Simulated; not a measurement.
# Al2Ru: other elements on the same sites, part 3 of 4

The structure type of Al2Ru is kept and its elements are changed: Ru → Si; Al → Si, Ru → Mo. Wanted are volume, gap and formation energy of each.

DFT PBEsol, scalar-relativistic, plane waves, PAW. The steps go on from the part before.

## Step 8: Rough relaxation on the coarse mesh (Si2Mo)

input.yaml reads:

```yaml
crystal:
  lattice:
    - [-1.5282344824, 1.5282344824, 4.12399961]
    - [1.5282344824, -1.5282344824, 4.12399961]
    - [1.5282344824, 1.5282344824, -4.12399961]
  atoms:
    - { symbol: Si, position: [0.6590760825, 0.6590760825, 0.0] }
    - { symbol: Si, position: [0.3409239175, 0.3409239175, 0.0] }
    - { symbol: Mo, position: [0.0, 0.0, 0.0] }
basis:
  ecutwfc: 420
kpoints:
  mp_grid: { grid: [10, 10, 10] }
hamiltonian:
  xc: pbesol
scf:
  occupations: { method: gaussian, width: 0.1 }
output:
  forces: true
  stress: true
  eigenvalues: true
relax:
  adjacent_minimum: "off"
  f_tol: 0.05
  max_steps: 60
  cell: { stress_tol: 0.5 }
```

Command:

```bash
$ dft run input.yaml --threads 1 --pin off --max-ram 2560MiB --backend cpu --events-out ev --progress --plain --runs-dir out
```

Standard output:

```text
Warning: RAYON_NUM_THREADS=1 ignored (pool sized by the plan → 1); use --threads N
basis.fft_grid_basis auto: the FFT boxes are laid along the combinations [[1, 0, 1], [0, 1, 1], [0, 0, 1]] of the cell's own vectors, 3.056, 3.056 and 4.656 Å long. The dense box has 24×24×32 points. Along the cell's own vectors, as sized, it would have 32×32×32, 1.78 times as many. Of the 16 symmetry operations that the crystal satisfies within crystal.symmetry.tolerance (time reversal apart; of a slab, those that keep its plane) the dense box along the cell's own vectors carries 16, and the one as laid loses 12 of those. basis.fft_grid_basis: typed keeps the cell's own vectors: state it where this run's energies or levels are differenced outside the engine with another run's, or held beside a run that keeps those vectors.
Engine: dft, aarch64-unknown-linux-gnu
Pseudopotentials: kind: paw
Pseudopotential: Si, paw, valence charge 4, recommended cutoff 420 eV (normal), Si.paw
Pseudopotential: Mo, paw, valence charge 14, recommended cutoff 420 eV (normal), Mo.paw
Functional definition: PBEsol
  exchange = pbesol_x
  correlation = pbesol_c
Crystal: 3 atoms, lattice volume = 38.526 Å³
Basis set: ecut = 420 eV, 745 PW (Γ), FFT grids on a1+a3, a2+a3, a3, exchange–correlation on 48×48×64 points (8 copies of the dense FFT grid, shifted against one another)
Bands: 15, of which v1, the nominal top of the filled ones, is band 11 counted from 1 (10 counted from 0)
Symmetry: 16 space group operations
Space group: I4/mmm (ITA 139), of the structure as read, at distance tolerance 3.4e-5 Å
k-points: 102 of 1000
Non-local potential: Si, projectors of the file, l = 0: 2, l = 1: 2, l = 2: 2
Non-local potential: Mo, projectors of the file, l = 0: 3, l = 1: 2, l = 2: 2, l = 3: 1
PAW form: soft (Blöchl's): semilocal exchange-correlation on the pseudo side does not see the compensation charge
PAW frozen core: Si, regenerated for the run's functional, and the local potential with it (the file was generated under x = pbe(κ = 0.804, μ = 0.2195149727645171), c = pbe(β = 0.06672455060314922))
PAW frozen core: Mo, regenerated for the run's functional, and the local potential with it (the file was generated under x = pbe(κ = 0.804, μ = 0.2195149727645171), c = pbe(β = 0.06672455060314922))
PAW one-centre angular grid: Si, 110 points (default); XC on 64 Gauss nodes
PAW one-centre angular grid: Mo, 590 points (default); XC on 64 Gauss nodes
Initial density: superposition of atomic densities (neutral atoms: chi_scale 0, normalization atom), corrected by the library's trained network
Initial wavefunctions: pseudopotential atomic-orbital guess
Functional: x = pbesol(κ = 0.804, μ = 0.12345679012345678), c = pbesol(β = 0.046)
SCF iter   1: F=—  HF=-6141.931994 eV  |F-HF|=—  |Δ(HF+E_count)|=         —  Δρ=5.34e-3  dr2=8.39e-3  ethr=1.77e-3  ⟨swp⟩=5.1  Hψ=8576  notcnv=0
preconditioner: auto → Kerker (q_TF=auto, 2.485 Å⁻¹)  [metal: Δε(μ)=0.042 eV  Ē_g=7.958 eV  σ=0.100 eV  W_gap=0.23  n_scr=10 (ndim 8)  ℏωp=22.4 eV  f_vac=0.000  D(μ)=0.68/eV (n_scr^D=2)]
SCF iter   2: F=—  HF=-6141.930461 eV  |F-HF|=—  |Δ(HF+E_count)|=   1.53e-3  Δρ=2.78e-3  dr2=2.15e-3  ethr=3.81e-5  ⟨swp⟩=1.2  Hψ=2436  notcnv=0
SCF iter   3: F=—  HF=-6141.929956 eV  |F-HF|=—  |Δ(HF+E_count)|=   5.06e-4  Δρ=6.48e-4  dr2=2.01e-4  ethr=9.77e-6  ⟨swp⟩=2.3  Hψ=2538  notcnv=0
SCF iter   4: F=—  HF=-6141.929908 eV  |F-HF|=—  |Δ(HF+E_count)|=   4.79e-5  Δρ=1.43e-4  dr2=5.64e-6  ethr=9.15e-7  ⟨swp⟩=2.8  Hψ=2372  notcnv=0
SCF iter   5: F=—  HF=-6141.929905 eV  |F-HF|=—  |Δ(HF+E_count)|=   2.73e-6  Δρ=2.14e-5  dr2=1.76e-7  ethr=2.56e-8  ⟨swp⟩=2.1  Hψ=2140  notcnv=0
SCF iter   6: F=-6141.929905 eV  HF=-6141.929905 eV  |F-HF|=3.63e-10  |Δ(HF+E_count)|=   1.93e-8  Δρ=2.65e-6  dr2=1.63e-9  ethr=4.55e-10  ⟨swp⟩=4.9  Hψ=6006  notcnv=0
SCF 1 converged in 6 iterations: F = -6141.929905 eV  dr2 = 1.63e-9
relax step   1: F+E_penalty+E_count = -6141.92990499 eV  Δ(F+E_penalty+E_count) = +0.000e0 eV  max|allowed force component| = 7.555e-1 eV/Å  Δτ_max = 0.0000 Å  P = +9.514 GPa  Ω = 38.526 Å³  (6 SCF iters, dr2 threshold 1.00e-7 eV, accepted)
Crystal: 3 atoms, lattice volume = 39.791 Å³
Basis set: ecut = 420 eV, 769 PW (Γ), FFT grids on a1+a3, a2+a3, a3, exchange–correlation on 48×48×64 points (8 copies of the dense FFT grid, shifted against one another)
Initial density: handed on by an earlier stage of this run
Initial wavefunctions: those handed on with the density
iter 1 solved again at ethr=3.77e-4 eV; its pass at ethr=3.10e-3 eV (dr2=8.30e-2 eV) is discarded
SCF iter   1: F=—  HF=-6142.284303 eV  |F-HF|=—  |Δ(HF+E_count)|=         —  Δρ=1.01e-2  dr2=8.30e-2  ethr=3.77e-4  ⟨swp⟩=1.0  Hψ=10965  notcnv=0
preconditioner: auto → Kerker (q_TF=auto, 2.472 Å⁻¹)  [metal: Δε(μ)=0.065 eV  Ē_g=7.817 eV  σ=0.100 eV  W_gap=0.36  n_scr=10 (ndim 8)  ℏωp=22.0 eV  f_vac=0.000  D(μ)=0.37/eV (n_scr^D=0)]
SCF iter   2: F=—  HF=-6142.267802 eV  |F-HF|=—  |Δ(HF+E_count)|=   1.65e-2  Δρ=5.40e-3  dr2=2.35e-2  ethr=3.77e-4  ⟨swp⟩=1.0  Hψ=1544  notcnv=0
preconditioner: auto → none  [insulator: Δε(μ)=0.120 eV  Ē_g=7.804 eV  σ=0.100 eV  W_gap=0.60  n_scr=10 (ndim 8)  ℏωp=22.0 eV  f_vac=0.000  D(μ)=0.30/eV (n_scr^D=0)  ε∞_Penn≈9.0]
SCF iter   3: F=—  HF=-6142.259873 eV  |F-HF|=—  |Δ(HF+E_count)|=   7.93e-3  Δρ=1.55e-3  dr2=1.68e-3  ethr=1.07e-4  ⟨swp⟩=2.0  Hψ=2319  notcnv=0
SCF iter   4: F=—  HF=-6142.259234 eV  |F-HF|=—  |Δ(HF+E_count)|=   6.39e-4  Δρ=2.43e-4  dr2=1.18e-5  ethr=7.65e-6  ⟨swp⟩=2.1  Hψ=2386  notcnv=0
SCF iter   5: F=—  HF=-6142.259230 eV  |F-HF|=—  |Δ(HF+E_count)|=   3.64e-6  Δρ=3.91e-5  dr2=3.55e-7  ethr=5.34e-8  ⟨swp⟩=2.5  Hψ=2508  notcnv=0
SCF iter   6: F=-6142.259231 eV  HF=-6142.259231 eV  |F-HF|=2.20e-10  |Δ(HF+E_count)|=   4.03e-8  Δρ=5.64e-6  dr2=4.87e-9  ethr=1.36e-9  ⟨swp⟩=5.0  Hψ=6633  notcnv=0
SCF 2 converged in 6 iterations: F = -6142.259231 eV  dr2 = 4.87e-9
relax step   2: F+E_penalty+E_count = -6142.25923051 eV  Δ(F+E_penalty+E_count) = -3.293e-1 eV  max|allowed force component| = 3.130e-1 eV/Å  Δτ_max = 0.0296 Å  P = +0.324 GPa  Ω = 39.791 Å³  energy of the carried Pulay correction = -2.859e-4 eV  (6 SCF iters, dr2 threshold 3.00e-7 eV, accepted)
Crystal: 3 atoms, lattice volume = 39.790 Å³
iter 1 solved again at ethr=9.85e-6 eV; its pass at ethr=3.10e-3 eV (dr2=2.17e-3 eV) is discarded
SCF iter   1: F=—  HF=-6142.265360 eV  |F-HF|=—  |Δ(HF+E_count)|=         —  Δρ=1.57e-3  dr2=2.24e-3  ethr=9.85e-6  ⟨swp⟩=1.4  Hψ=9381  notcnv=0
preconditioner: auto → none  [insulator: Δε(μ)=0.137 eV  Ē_g=7.809 eV  σ=0.100 eV  W_gap=0.66  n_scr=10 (ndim 8)  ℏωp=22.0 eV  f_vac=0.000  D(μ)=0.28/eV (n_scr^D=0)  ε∞_Penn≈9.0]
SCF iter   2: F=—  HF=-6142.264718 eV  |F-HF|=—  |Δ(HF+E_count)|=   6.43e-4  Δρ=3.64e-4  dr2=3.93e-5  ethr=9.85e-6  ⟨swp⟩=2.0  Hψ=2156  notcnv=0
SCF iter   3: F=—  HF=-6142.264707 eV  |F-HF|=—  |Δ(HF+E_count)|=   1.01e-5  Δρ=1.60e-4  dr2=5.70e-6  ethr=1.79e-7  ⟨swp⟩=2.5  Hψ=2228  notcnv=0
iter 4 did not close the SCF: its close was put off for the readings that it lacked (scf_convergence_deferred on its scf_iter line)
SCF iter   4: F=-6142.264707 eV  HF=-6142.264707 eV  |F-HF|=7.43e-9  |Δ(HF+E_count)|=   6.82e-7  Δρ=2.19e-5  dr2=7.57e-8  ethr=2.59e-8  ⟨swp⟩=2.1  Hψ=2300  notcnv=0
iter 5 did not close the SCF: its close was put off for the readings that it lacked (scf_convergence_deferred on its scf_iter line)
SCF iter   5: F=-6142.264707 eV  HF=-6142.264707 eV  |F-HF|=2.36e-10  |Δ(HF+E_count)|=   1.65e-8  Δρ=3.10e-6  dr2=1.69e-9  ethr=3.44e-10  ⟨swp⟩=2.5  Hψ=2654  notcnv=0
SCF iter   6: F=-6142.264707 eV  HF=-6142.264707 eV  |F-HF|=3.64e-12  |Δ(HF+E_count)|=  2.59e-10  Δρ=4.56e-7  dr2=2.83e-11  ethr=7.66e-12  ⟨swp⟩=1.0  Hψ=4296  notcnv=0
SCF 3 converged in 6 iterations: F = -6142.264707 eV  dr2 = 2.83e-11
relax step   3: F+E_penalty+E_count = -6142.26470679 eV  Δ(F+E_penalty+E_count) = -5.476e-3 eV  max|allowed force component| = 1.215e-1 eV/Å  Δτ_max = 0.0110 Å  P = +0.230 GPa  Ω = 39.790 Å³  energy of the carried Pulay correction = -2.856e-4 eV  (6 SCF iters, dr2 threshold 3.00e-7 eV, accepted)
Crystal: 3 atoms, lattice volume = 39.845 Å³
iter 1 solved again at ethr=7.28e-7 eV; its pass at ethr=3.10e-3 eV (dr2=1.60e-4 eV) is discarded
SCF iter   1: F=—  HF=-6142.265513 eV  |F-HF|=—  |Δ(HF+E_count)|=         —  Δρ=6.76e-4  dr2=1.67e-4  ethr=7.28e-7  ⟨swp⟩=2.1  Hψ=9304  notcnv=0
preconditioner: auto → Kerker (q_TF=auto, 2.471 Å⁻¹)  [metal: Δε(μ)=0.089 eV  Ē_g=7.793 eV  σ=0.100 eV  W_gap=0.47  n_scr=10 (ndim 8)  ℏωp=22.0 eV  f_vac=0.000  D(μ)=0.35/eV (n_scr^D=0)]
SCF iter   2: F=—  HF=-6142.265477 eV  |F-HF|=—  |Δ(HF+E_count)|=   3.64e-5  Δρ=3.62e-4  dr2=4.74e-5  ethr=7.28e-7  ⟨swp⟩=1.0  Hψ=1536  notcnv=0
SCF iter   3: F=—  HF=-6142.265461 eV  |F-HF|=—  |Δ(HF+E_count)|=   1.60e-5  Δρ=1.03e-4  dr2=7.59e-6  ethr=2.16e-7  ⟨swp⟩=2.3  Hψ=2128  notcnv=0
SCF iter   4: F=-6142.265459 eV  HF=-6142.265459 eV  |F-HF|=9.88e-8  |Δ(HF+E_count)|=   1.81e-6  Δρ=2.11e-5  dr2=1.68e-7  ethr=1.36e-9  ⟨swp⟩=3.4  Hψ=6256  notcnv=0
SCF 4 converged in 4 iterations: F = -6142.265459 eV  dr2 = 1.68e-7
relax step   4: F+E_penalty+E_count = -6142.26545904 eV  Δ(F+E_penalty+E_count) = -7.523e-4 eV  max|allowed force component| = 3.934e-2 eV/Å  Δτ_max = 0.0082 Å  P = -0.307 GPa  Ω = 39.845 Å³  energy of the carried Pulay correction = -2.980e-4 eV  (4 SCF iters, dr2 threshold 3.00e-7 eV, accepted)
Crystal: 3 atoms, lattice volume = 39.805 Å³
iter 1 solved again at ethr=2.85e-8 eV; its pass at ethr=3.10e-3 eV (dr2=6.26e-6 eV) is discarded
SCF iter   1: F=—  HF=-6142.265654 eV  |F-HF|=—  |Δ(HF+E_count)|=         —  Δρ=1.96e-4  dr2=8.82e-6  ethr=2.85e-8  ⟨swp⟩=2.7  Hψ=9582  notcnv=0
preconditioner: auto → none  [insulator: Δε(μ)=0.109 eV  Ē_g=7.801 eV  σ=0.100 eV  W_gap=0.56  n_scr=10 (ndim 8)  ℏωp=22.0 eV  f_vac=0.000  D(μ)=0.32/eV (n_scr^D=0)  ε∞_Penn≈9.0]
SCF iter   2: F=—  HF=-6142.265648 eV  |F-HF|=—  |Δ(HF+E_count)|=   5.42e-6  Δρ=7.60e-5  dr2=1.14e-6  ethr=2.85e-8  ⟨swp⟩=2.7  Hψ=2660  notcnv=0
iter 3 did not close the SCF: its close was put off for the readings that it lacked (scf_convergence_deferred on its scf_iter line)
SCF iter   3: F=-6142.265648 eV  HF=-6142.265648 eV  |F-HF|=5.06e-9  |Δ(HF+E_count)|=   3.49e-7  Δρ=1.00e-5  dr2=1.82e-8  ethr=5.20e-9  ⟨swp⟩=2.5  Hψ=2343  notcnv=0
iter 4 did not close the SCF: its close was put off for the readings that it lacked (scf_convergence_deferred on its scf_iter line)
SCF iter   4: F=-6142.265648 eV  HF=-6142.265648 eV  |F-HF|=1.29e-9  |Δ(HF+E_count)|=  8.72e-10  Δρ=1.99e-6  dr2=1.94e-9  ethr=8.29e-11  ⟨swp⟩=2.0  Hψ=2197  notcnv=0
iter 5 did not close the SCF: its close was put off for the readings that it lacked (scf_convergence_deferred on its scf_iter line)
SCF iter   5: F=-6142.265648 eV  HF=-6142.265648 eV  |F-HF|=1.82e-12  |Δ(HF+E_count)|=  4.42e-10  Δρ=3.27e-7  dr2=2.59e-11  ethr=8.84e-12  ⟨swp⟩=2.0  Hψ=2185  notcnv=0
SCF iter   6: F=-6142.265648 eV  HF=-6142.265648 eV  |F-HF|=9.09e-13  |Δ(HF+E_count)|=  6.37e-12  Δρ=5.88e-8  dr2=7.83e-13  ethr=1.00e-12  ⟨swp⟩=1.0  Hψ=3468  notcnv=0
SCF 5 converged in 6 iterations: F = -6142.265648 eV  dr2 = 7.83e-13
relax step   5: F+E_penalty+E_count = -6142.26564779 eV  Δ(F+E_penalty+E_count) = -1.887e-4 eV  max|allowed force component| = 1.252e-3 eV/Å  Δτ_max = 0.0019 Å  P = -0.021 GPa  Ω = 39.805 Å³  energy of the carried Pulay correction = -2.890e-4 eV  (6 SCF iters, dr2 threshold 3.00e-7 eV, accepted)
Initial wavefunctions: pseudopotential atomic-orbital guess (no wavefunctions were taken with the density)
iter 1 solved again at ethr=2.49e-8 eV; its pass at ethr=3.10e-3 eV (dr2=5.49e-6 eV) is discarded
SCF iter   1: F=—  HF=-6142.266363 eV  |F-HF|=—  |Δ(HF+E_count)|=         —  Δρ=1.41e-4  dr2=4.56e-7  ethr=2.49e-8  ⟨swp⟩=3.1  Hψ=13177  notcnv=0
preconditioner: auto → none  [insulator: Δε(μ)=0.108 eV  Ē_g=7.801 eV  σ=0.100 eV  W_gap=0.56  n_scr=10 (ndim 8)  ℏωp=22.0 eV  f_vac=0.000  D(μ)=0.32/eV (n_scr^D=0)  ε∞_Penn≈9.0]
SCF iter   2: F=—  HF=-6142.266361 eV  |F-HF|=—  |Δ(HF+E_count)|=   2.41e-6  Δρ=6.99e-5  dr2=9.84e-8  ethr=2.07e-9  ⟨swp⟩=1.0  Hψ=1530  notcnv=0
iter 3 did not close the SCF: its close was put off for the readings that it lacked (scf_convergence_deferred on its scf_iter line)
SCF iter   3: F=-6142.266361 eV  HF=-6142.266361 eV  |F-HF|=2.24e-10  |Δ(HF+E_count)|=   1.65e-7  Δρ=4.40e-6  dr2=1.02e-9  ethr=4.47e-10  ⟨swp⟩=1.6  Hψ=1836  notcnv=0
iter 4 did not close the SCF: its close was put off for the readings that it lacked (scf_convergence_deferred on its scf_iter line)
SCF iter   4: F=-6142.266361 eV  HF=-6142.266361 eV  |F-HF|=1.27e-11  |Δ(HF+E_count)|=  6.75e-10  Δρ=4.46e-7  dr2=3.12e-11  ethr=4.65e-12  ⟨swp⟩=2.0  Hψ=2530  notcnv=0
iter 5 did not close the SCF: its close was put off for the readings that it lacked (scf_convergence_deferred on its scf_iter line)
SCF iter   5: F=-6142.266361 eV  HF=-6142.266361 eV  |F-HF|=1.82e-12  |Δ(HF+E_count)|=  1.82e-12  Δρ=7.66e-8  dr2=1.15e-12  ethr=1.00e-12  ⟨swp⟩=1.0  Hψ=1530  notcnv=0
iter 6 did not close the SCF: its close was put off for the readings that it lacked (scf_convergence_deferred on its scf_iter line)
SCF iter   6: F=-6142.266361 eV  HF=-6142.266361 eV  |F-HF|=1.82e-12  |Δ(HF+E_count)|=    0.00e0  Δρ=1.68e-8  dr2=2.17e-13  ethr=1.00e-12  ⟨swp⟩=1.0  Hψ=1530  notcnv=0
SCF iter   7: F=-6142.266361 eV  HF=-6142.266361 eV  |F-HF|=9.09e-13  |Δ(HF+E_count)|=    0.00e0  Δρ=3.89e-9  dr2=1.81e-15  ethr=1.00e-12  ⟨swp⟩=1.0  Hψ=3468  notcnv=0
SCF 6 converged in 7 iterations: F = -6142.266361 eV  dr2 = 1.81e-15
relax step   6: F+E_penalty+E_count = -6142.26636120 eV  Δ(F+E_penalty+E_count) = -7.134e-4 eV  max|allowed force component| = 1.597e-3 eV/Å  Δτ_max = 0.0000 Å  P = +0.003 GPa  Ω = 39.805 Å³  stress off target by 2.84e-2 GPa  SCF on the basis re-selected at this cell (its energy is not comparable with the rows above)  (7 SCF iters)
basis re-selected at this cell: Δ(F+E_penalty+E_count) = -7.134e-4 eV, ΔP = +0.024 GPa vs the last step (what re-selecting the basis moved, of the pressure what is left beyond the Pulay correction that the steps carried, after the strain that the cell walked since its last selection, with what the two solves' SCF thresholds leave and, on support functions, any second-order correction that the steps lacked; it is no measure of the basis error at this ecutwfc). This SCF's stress stands 2.84e-2 GPa from its target on what of the cell is left free (relax.cell.stress_tol is 5.00e-1 GPa) and its largest allowed force component is 1.60e-3 eV/Å (relax.f_tol is 5.00e-2 eV/Å): within both
SCF converged after 7 iterations
Free energy (F): -6142.266361 eV
Harris-Foulkes:  -6142.266361 eV  (|F-HF|=9.09e-13)
Internal energy: -6142.264756 eV  (E = F + TS)
E sigma→0 (E₀):  -6142.265559 eV
Entropy (-TS):   -0.001605 eV (-0.535 meV/atom)
Fermi energy:    16.033251 eV
--- Per-component energies (eV) ---
  E_band       = -44.070633
  E_kinetic    = 532.264762
  E_local      = -1144.603153  (includes V_loc(G=0)·N_el)
  E_nonlocal   = 194.892570
  E_hartree    = 426.386962
  E_xc         = -297.048866
  E_vxc        = -329.135499  (∫ρ·V_xc dr)
  E_paw        = -4141.768537  (= ΣΔE_a)
  E_vpaw       = -150.263280  (= ΣTr[D̂ρ^β])
  E_aug_tail   = 0.000042  (compensation charges beyond the density's cutoff)
  E_ewald      = -1712.660958
  E_core_change = 0.272421  (= ΣΔE_core)
  E_smearing   = -0.001605  (= −TS)
  E_closure    = 0.000000  (closes the sum)
  Σ components = -6142.266361   (vs F -6142.266361, Δ=0.00e0)
--- Forces (eV/Å), atoms counted from 1 ---
  atom   1  Si     0.00000000     0.00000000    -0.00159690
  atom   2  Si    -0.00000000     0.00000000     0.00159690
  atom   3  Mo    -0.00000000     0.00000000    -0.00000000
  max |Σ_I F_I| component: 1.18e-16 eV/Å
--- Stress (GPa, compression-positive) ---
        0.018268      -0.000000       0.000000
       -0.000000       0.018268       0.000000
        0.000000      -0.000000      -0.028428
  P = ⅓ Tr σ = 0.0027 GPa (0.027 kbar)
--- Band table (eV; the first three rows and the last of 102) ---
  k-point 0: bands = ["-44.5248", "-18.7149", "-18.6258", "-18.6258", "2.5856", "9.6137", "12.6880", "12.9437", "13.4431", "13.4431", "16.4626", "19.2225", "19.3106", "19.6237", "19.6237"]
  k-point 1: bands = ["-44.5211", "-18.7098", "-18.6513", "-18.6476", "2.8973", "9.8860", "11.8493", "12.7177", "13.0367", "14.3576", "15.3854", "18.5898", "19.4333", "19.7014", "19.7634"]
  k-point 2: bands = ["-44.5115", "-18.7141", "-18.7044", "-18.6967", "3.7844", "10.4450", "11.0971", "11.4128", "13.3394", "13.6889", "14.7337", "18.5627", "19.5152", "19.8688", "19.9012"]
  k-point 101: bands = ["-44.5242", "-18.7408", "-18.6276", "-18.6276", "4.5096", "5.9085", "12.4626", "13.8544", "15.4945", "15.4945", "15.6212", "15.6212", "16.5992", "20.8562", "21.3213"]
--- Relaxed structure (5 steps of the walk, 5 accepted, 1 SCFs on fresh bases) ---
  F+E_penalty+E_count = -6142.26636120 eV   max|allowed force component| = 1.597e-3 eV/Å   (the final SCF, on the basis selected at the relaxed cell)
  cell:  # Å, volume = 39.8045 Å³
    - [-1.595409442786696, 1.595409442786696, 3.909564730508657]
    - [1.595409442786696, -1.595409442786696, 3.909564730508657]
    - [1.595409442786696, 1.595409442786696, -3.909564730508657]
  atoms:
    - { symbol: Si, position: [0.664764335359825, 0.664764335359825, -1.7385831893369812e-35] }
    - { symbol: Si, position: [0.335235664640175, 0.335235664640175, 1.195986096699998e-34] }
    - { symbol: Mo, position: [3.855876180143657e-19, 3.8558761801436524e-19, -3.998939190298575e-34] }
```

Run time: 19 s. Hardware: 1 thread of Arm Neoverse V2, shared host; peak memory 0.35 GiB.

Relaxation path:

```
step  E - E(step 1) (eV/cell)  largest force component (eV/Å)  pressure (GPa)  volume (Å³)
   1                   0.0000                          0.7555            9.51        38.53
   2                  -0.3293                          0.3130            0.32        39.79
   3                  -0.3348                          0.1215            0.23        39.79
   4                  -0.3356                          0.0393           -0.31        39.85
   5                  -0.3357                          0.0013           -0.02        39.80
   6                  -0.3365                          0.0016            0.00        39.80
```

Step 1 is the start. Step 6 repeats the geometry before it on a plane-wave basis chosen anew for that cell, so its energy need not be comparable with the rows above.

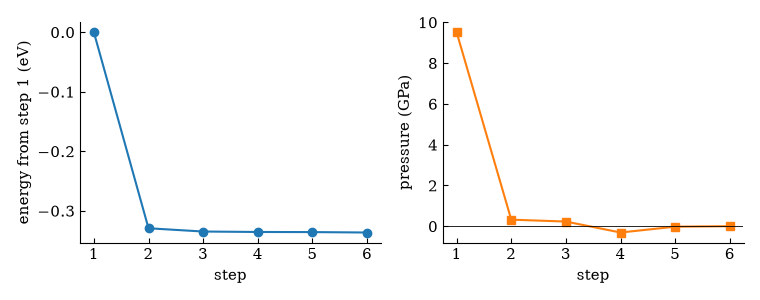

Energy and pressure along the relaxation.

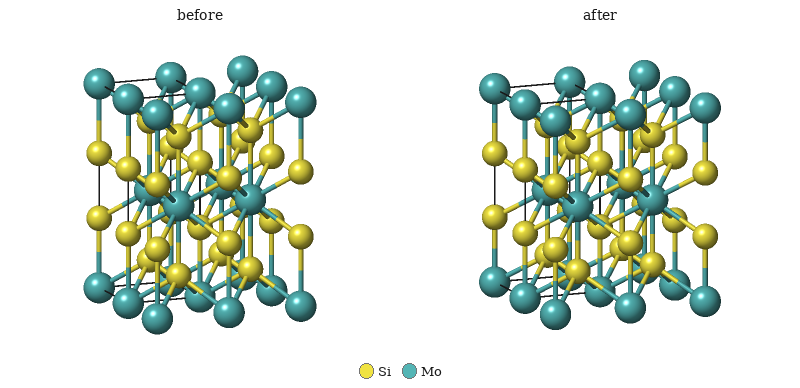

Before and after, at one scale.

Lengths and angles in the start's conventional setting:

|  | before | after | change |
| --- | --- | --- | --- |
| a (Å) | 3.056 | 3.191 | +4.4 % |
| b (Å) | 3.056 | 3.191 | +4.4 % |
| c (Å) | 8.248 | 7.819 | -5.2 % |
| volume (Å³/atom) | 12.84 | 13.27 | +3.3 % |
| shortest distance (Å) | 2.528 | 2.577 | +1.9 % |
| space group (0.01 Å) | I4/mmm | I4/mmm | same |

The run keeps the 16 symmetry operations of the start, so it could not have lowered the symmetry.

(Part 3 of 4 ends here.)
